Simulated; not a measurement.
# Cl₂H₃InOSi: one molecule under many settings

Aim: run Cl₂H₃InOSi under a spread of inputs, and see what each costs and gives.

Computed with an electronic-structure code, Gaussian basis. Level: the settings change from run to run.

1 further run of the same task is left out (for a known fault of the program).

## (1) The geometry

An earlier PBE0-D4 in a triple-zeta def2 set relaxation fixed the geometry. In takes a core potential in def2 sets; no spin-orbit term is included.

SMILES `[SiH3][O][In]([Cl])[Cl]`, 8 atoms, charge 0, spin multiplicity 1.

Atoms are counted from 1 here; the program's logs count them from 0.

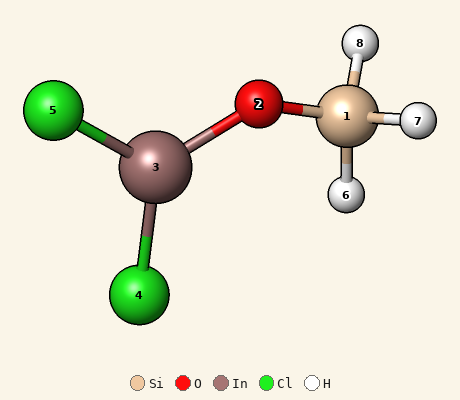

The geometry (silicon light orange, oxygen red, indium brown, chlorine green, hydrogen white); atoms are numbered from 1 in the order of the file.

## (2) SPW92/ANO-RCC-VTZP

Set apart from the defaults: charge +1, multiplicity 2, atoms shaken by 0.03 Å, a grid of angular degree 47.

in.yaml reads:

```yaml
crystal:
  periodic: [false, false, false]
  atoms:
    - {symbol: Si, position_ang: [-1.149844, -0.081526, 1.034210]}
    - {symbol: O, position_ang: [-0.163120, 0.742973, -0.071134]}
    - {symbol: In, position_ang: [1.307175, 0.258886, -1.104449]}
    - {symbol: Cl, position_ang: [2.207100, -1.839609, -1.197683]}
    - {symbol: Cl, position_ang: [2.271650, 1.997432, -2.431810]}
    - {symbol: H, position_ang: [-0.727800, -1.538313, 1.151989]}
    - {symbol: H, position_ang: [-2.562766, -0.129199, 0.452054]}
    - {symbol: H, position_ang: [-1.118553, 0.550849, 2.355359]}
basis:
  gaussian: {orbitals: ANO-RCC-VTZP, final_grid: {core_spheres: 20, valence_spheres: 16, degree: 47}}
total_charge: 1
magnetization: {spin_polarized: true, initial_magnetization: 1}
hamiltonian: {xc: {name: SPW92}}
output: {forces: true}
```

The run is started by

```sh
dft run in.yaml --threads 4 --pin off --events-out ev --progress --plain --max-ram 10444MiB
```

The program printed (excerpt; [...] marks lines left out):

```text
Functional definition: SPW92
  name "SPW92"
  cite "Dirac, Proc. Camb. Phil. Soc. 26, 376 (1930) doi:10.1017/S0305004100016108"
  cite "Slater, Phys. Rev. 81, 385 (1951) doi:10.1103/PhysRev.81.385"
  cite "Perdew & Wang, Phys. Rev. B 45, 13244 (1992) doi:10.1103/PhysRevB.45.13244"
[...]
2002 factors; their error is unknown
[...]
mean field -194849.92133356 eV, -7160.6025349881 hartree, gradient 1.8e-6 eV, S^2 0.751648; 10 other end points of the search recorded, 0 dependent functions left out
[...]
reference -194849.92140288 eV, -7160.6025375356 hartree; 54, 53 occupied and 188, 189 virtual orbitals, 2002 factors
Total energy: -194849.92140288 eV, -7160.6025375356 hartree
Relativity: scalar
Atom 0 at    -1.149844    -0.081526     1.034210 Å, force     0.745449     0.360970    -0.664675 eV/Å
Atom 1 at    -0.163120     0.742973    -0.071134 Å, force    -2.627197    -0.284857     2.318875 eV/Å
Atom 2 at     1.307175     0.258886    -1.104449 Å, force     2.334107     0.064067    -2.066275 eV/Å
Atom 3 at     2.207100    -1.839609    -1.197683 Å, force    -0.088090     0.215815     0.045933 eV/Å
Atom 4 at     2.271650     1.997432    -2.431810 Å, force    -0.366388    -0.768174     0.556660 eV/Å
Atom 5 at    -0.727800    -1.538313     1.151989 Å, force    -0.011014     0.020300    -0.317647 eV/Å
Atom 6 at    -2.562766    -0.129199     0.452054 Å, force     0.053191    -0.011379    -0.106283 eV/Å
Atom 7 at    -1.118553     0.550849     2.355359 Å, force    -0.040058     0.403259     0.233413 eV/Å
Dipole moment:    -0.769548    -0.126721     0.590927 e Å
```

Run time: 65 s. Hardware: 4 threads of Arm Neoverse V2, shared host; peak memory 1.6 GiB.

Largest force 3.516 eV/Å, ⟨S²⟩ 0.752.

## (3) wB97X-V/def2-mTZVPP

Set apart from the defaults: atoms shaken by 0.08 Å.

in.yaml reads:

```yaml
crystal:
  periodic: [false, false, false]
  atoms:
    - {symbol: Si, position_ang: [-1.225461, -0.168323, 0.963370]}
    - {symbol: O, position_ang: [-0.190204, 0.747458, -0.015386]}
    - {symbol: In, position_ang: [1.408325, 0.197824, -1.110313]}
    - {symbol: Cl, position_ang: [2.108988, -1.768387, -1.241972]}
    - {symbol: Cl, position_ang: [2.114493, 1.967959, -2.595686]}
    - {symbol: H, position_ang: [-0.642592, -1.637340, 0.967433]}
    - {symbol: H, position_ang: [-2.624608, -0.010940, 0.488129]}
    - {symbol: H, position_ang: [-0.942766, 0.644129, 2.367884]}
basis:
  gaussian: {orbitals: def2-mTZVPP}
hamiltonian: {xc: {name: wB97X-V}}
```

Same command.

The program printed (excerpt; [...] marks lines left out):

```text
Functional definition: wB97X-V
  name "wB97X-V"
  cite "Mardirossian & Head-Gordon, Phys. Chem. Chem. Phys. 16, 9904 (2014) doi:10.1039/C3CP54374A"
  cite "Becke, J. Chem. Phys. 107, 8554 (1997) doi:10.1063/1.475007"
  cite "Vydrov & Van Voorhis, J. Chem. Phys. 133, 244103 (2010) doi:10.1063/1.3521275"
[...]
      + integral(e_c_pw_opposite_spin*poly(b97_u_opposite, cos0, cos1)) + vv10(b, c)
1504 factors; their error is unknown
411 factors; integrals over basis functions are off by at most 7.7e-6 eV
[...]
mean field -40191.10225701 eV, -1476.9957654377 hartree, gradient 2.8e-5 eV, S^2 0.000000; 0 other end points of the search recorded, 0 dependent functions left out
reference -40191.10225411 eV, -1476.9957653310 hartree; 40, 40 occupied and 116, 116 virtual orbitals, 1504 factors
Total energy: -40191.10225411 eV, -1476.9957653310 hartree
```

Wall time 6 s (4 threads of Arm Neoverse V2, shared host).

## (4) PBE0-DH/STO-3G

in.yaml reads:

```yaml
crystal:
  periodic: [false, false, false]
  atoms:
    - {symbol: Si, position_ang: [-1.170810, -0.098325, 0.976492]}
    - {symbol: O, position_ang: [-0.191754, 0.710225, -0.058937]}
    - {symbol: In, position_ang: [1.348438, 0.290875, -1.178543]}
    - {symbol: Cl, position_ang: [2.183822, -1.847446, -1.214412]}
    - {symbol: Cl, position_ang: [2.266486, 1.977028, -2.423981]}
    - {symbol: H, position_ang: [-0.723494, -1.509196, 1.148781]}
    - {symbol: H, position_ang: [-2.561024, -0.099010, 0.449442]}
    - {symbol: H, position_ang: [-1.151676, 0.575839, 2.301148]}
basis:
  gaussian: {orbitals: STO-3G}
hamiltonian: {xc: {name: PBE0-DH}}
output: {forces: true}
```

The command is unchanged.

The program printed (excerpt; [...] marks lines left out):

```text
Functional definition: PBE0-DH
  name "PBE0-DH"
  cite "Brémond & Adamo, J. Chem. Phys. 135, 024106 (2011) doi:10.1063/1.3604569"
  cite "Perdew, Burke & Ernzerhof, Phys. Rev. Lett. 77, 3865 (1996) doi:10.1103/PhysRevLett.77.3865"
[...]
773 factors; integrals over basis functions are off by at most 3.5e-5 eV
[...]
mean field -189302.34015914 eV, -6956.7326871137 hartree, gradient 5.1e-6 eV, S^2 0.000000; 0 other end points of the search recorded, 0 dependent functions left out
34 core orbitals not correlated: weight in the atoms' cores, before any rotation towards them, 1.000 or more for the frozen orbitals, at most 0.000 for the correlated occupied ones
reference -189302.34017123 eV, -6956.7326875579 hartree; 20, 20 occupied and 8, 8 virtual orbitals, 773 factors
second order -4.58677701 eV of doubles, -0.00000000 eV of singles
[...]
Total energy: -189302.91351835 eV, -6956.7537576762 hartree
Atom 0 at    -1.170810    -0.098325     0.976492 Å, force    -1.054170    -1.422983     1.288709 eV/Å
Atom 1 at    -0.191754     0.710225    -0.058937 Å, force     2.870528     0.396023    -2.438984 eV/Å
Atom 2 at     1.348438     0.290875    -1.178543 Å, force    -1.904188     0.345694     1.430617 eV/Å
Atom 3 at     2.183822    -1.847446    -1.214412 Å, force    -0.203122     0.670363    -0.035265 eV/Å
Atom 4 at     2.266486     1.977028    -2.423981 Å, force    -0.289799    -0.573076     0.405134 eV/Å
Atom 5 at    -0.723494    -1.509196     1.148781 Å, force    -0.452116     1.043031    -0.032022 eV/Å
Atom 6 at    -2.561024    -0.099010     0.449442 Å, force     1.047954     0.024619     0.392137 eV/Å
Atom 7 at    -1.151676     0.575839     2.301148 Å, force    -0.015087    -0.483672    -1.010327 eV/Å
Dipole moment:    -0.445298     0.042871     0.347310 e Å
```

Run time: 2.3 s. Hardware: 4 threads of Arm Neoverse V2, shared host.

Largest force 3.788 eV/Å, dipole 2.72 D.

## (5) revPBE/def2-SVP

Set apart from the defaults: finite nuclei.

in.yaml: that of step 4 with these lines changed.

```diff
@@ -12,4 +12,3 @@
 basis:
-  gaussian: {orbitals: STO-3G}
-hamiltonian: {xc: {name: PBE0-DH}}
-output: {forces: true}
+  gaussian: {orbitals: def2-SVP, nuclear_model: gaussian}
+hamiltonian: {xc: {name: revPBE}}
```

Same command.

The program printed:

```text
Functional definition: revPBE
  name "revPBE"
  cite "Zhang & Yang, Phys. Rev. Lett. 80, 890 (1998) doi:10.1103/PhysRevLett.80.890"
  cite "Perdew, Burke & Ernzerhof, Phys. Rev. Lett. 77, 3865 (1996) doi:10.1103/PhysRevLett.77.3865"
  parameter kappa = 1.245
  parameter beta = 0.06672455060314922
  exchange = pbe_x(kappa = kappa, mu = beta*pi^2/3)
  correlation = pbe_c(beta = beta)
1219 factors; their error is unknown
mean field evaluation 1: about -40170.8219 eV, gradient 6.2e1 eV
mean field evaluation 2: about -40051.1628 eV, gradient 1.9e2 eV
mean field evaluation 4: about -40177.2446 eV, gradient 2.2e1 eV
mean field evaluation 8: about -40178.5937 eV, gradient 2.2e-1 eV
mean field evaluation 16: about -40178.5292 eV, gradient 1.4e-4 eV
mean field -40178.52915075 eV, -1476.5337123047 hartree, gradient 3.7e-5 eV, S^2 0.000000; 0 other end points of the search recorded, 0 dependent functions left out
reference -40178.52921124 eV, -1476.5337145280 hartree; 40, 40 occupied and 69, 69 virtual orbitals, 1219 factors
Total energy: -40178.52921124 eV, -1476.5337145280 hartree
```

Run time: 1.1 s. Hardware: 4 threads of Arm Neoverse V2, shared host.

## (6) B97M-V/def2-SVP

Set apart from the defaults: a grid of angular degree 11.

in.yaml: that of step 5 with these lines changed.

```diff
@@ -12,3 +12,3 @@
 basis:
-  gaussian: {orbitals: def2-SVP, nuclear_model: gaussian}
-hamiltonian: {xc: {name: revPBE}}
+  gaussian: {orbitals: def2-SVP, final_grid: {core_spheres: 5, valence_spheres: 4, degree: 11}}
+hamiltonian: {xc: {name: B97M-V}}
```

The command is unchanged.

The program printed (excerpt; [...] marks lines left out):

```text
Functional definition: B97M-V
  name "B97M-V"
  cite "Mardirossian & Head-Gordon, J. Chem. Phys. 142, 074111 (2015) doi:10.1063/1.4907719"
  cite "Becke, J. Chem. Phys. 107, 8554 (1997) doi:10.1063/1.475007"
  cite "Vydrov & Van Voorhis, J. Chem. Phys. 133, 244103 (2010) doi:10.1063/1.3521275"
  # Of w^i u^j: cxij and so on, Table III.
[...]
  gx(w, u) = cx00 + cx01*u + cx02*u^2 + (cx10 + cx11*u)*w
  gss(w, u) = css00 + css02*u^2 + css10*w + (css32*w^3 + css42*w^4)*u^2
  gos(w, u) = cos00 + cos01*u + cos03*u^3 + cos10*w + cos32*w^3*u^2
[...]
      + integral(e_c_pw_mod_opposite_spin*gos(b97_w_opposite, b97_u_opposite)) + vv10(b, c)
1219 factors; their error is unknown
[...]
mean field -40175.28034849 eV, -1476.4143210239 hartree, gradient 2.1e-5 eV, S^2 0.000000; 0 other end points of the search recorded, 0 dependent functions left out
reference -40175.28040848 eV, -1476.4143232285 hartree; 40, 40 occupied and 69, 69 virtual orbitals, 1219 factors
Total energy: -40175.28040848 eV, -1476.4143232285 hartree
```

It took 2.8 s on 4 threads of Arm Neoverse V2, shared host.

## (7) B97M-V/def2-SVPD

in.yaml: that of step 6 with these lines changed.

```diff
@@ -12,3 +12,3 @@
 basis:
-  gaussian: {orbitals: def2-SVP, final_grid: {core_spheres: 5, valence_spheres: 4, degree: 11}}
+  gaussian: {orbitals: def2-SVPD}
 hamiltonian: {xc: {name: B97M-V}}
```

The command is unchanged.

The program printed (excerpt; [...] marks lines left out):

```text
Functional definition: B97M-V
  name "B97M-V"
  cite "Mardirossian & Head-Gordon, J. Chem. Phys. 142, 074111 (2015) doi:10.1063/1.4907719"
  cite "Becke, J. Chem. Phys. 107, 8554 (1997) doi:10.1063/1.475007"
  cite "Vydrov & Van Voorhis, J. Chem. Phys. 133, 244103 (2010) doi:10.1063/1.3521275"
  # Of w^i u^j: cxij and so on, Table III.
[...]
  gx(w, u) = cx00 + cx01*u + cx02*u^2 + (cx10 + cx11*u)*w
  gss(w, u) = css00 + css02*u^2 + css10*w + (css32*w^3 + css42*w^4)*u^2
  gos(w, u) = cos00 + cos01*u + cos03*u^3 + cos10*w + cos32*w^3*u^2
[...]
      + integral(e_c_pw_mod_opposite_spin*gos(b97_w_opposite, b97_u_opposite)) + vv10(b, c)
1510 factors; their error is unknown
[...]
mean field -40175.85587152 eV, -1476.4354711052 hartree, gradient 3.4e-5 eV, S^2 0.000000; 0 other end points of the search recorded, 0 dependent functions left out
reference -40175.85595924 eV, -1476.4354743288 hartree; 40, 40 occupied and 117, 117 virtual orbitals, 1510 factors
Total energy: -40175.85595924 eV, -1476.4354743288 hartree
```

Wall time 9.5 s (4 threads of Arm Neoverse V2, shared host).

## (8) All runs side by side

```
              level  charge  multiplicity  geometry  functions  energy (eV)   time
 SPW92/ANO-RCC-VTZP       1             2    shaken        242  -194849.921   65 s
wB97X-V/def2-mTZVPP       0             1    shaken        156   -40191.102    6 s
     PBE0-DH/STO-3G       0             1   relaxed         62  -189302.914  2.3 s
    revPBE/def2-SVP       0             1   relaxed        109   -40178.529  1.1 s
    B97M-V/def2-SVP       0             1   relaxed        109   -40175.280  2.8 s
   B97M-V/def2-SVPD       0             1   relaxed        157   -40175.856  9.5 s
```

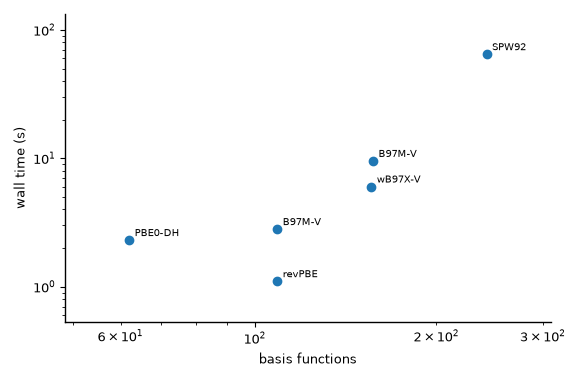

Wall time against the number of basis functions (shared host).

## (9) Outcome

```
                                         quantity                     value
                                             runs                         6
                                         quickest    revPBE/def2-SVP, 1.1 s
                                          slowest  SPW92/ANO-RCC-VTZP, 65 s
spread of total energies, same state and geometry               149127.6 eV
```

In words: SPW92/ANO-RCC-VTZP took 59 times as long as revPBE/def2-SVP. The jobs differ in tasks and options as well as level. The totals spread over 149128 eV; they can't be compared across methods or bases. At the PBE0-D4/def2-TZVP geometry and in the same state, runs without warnings or point charges leave forces up to 3.79 eV/Å (PBE0-DH/STO-3G).
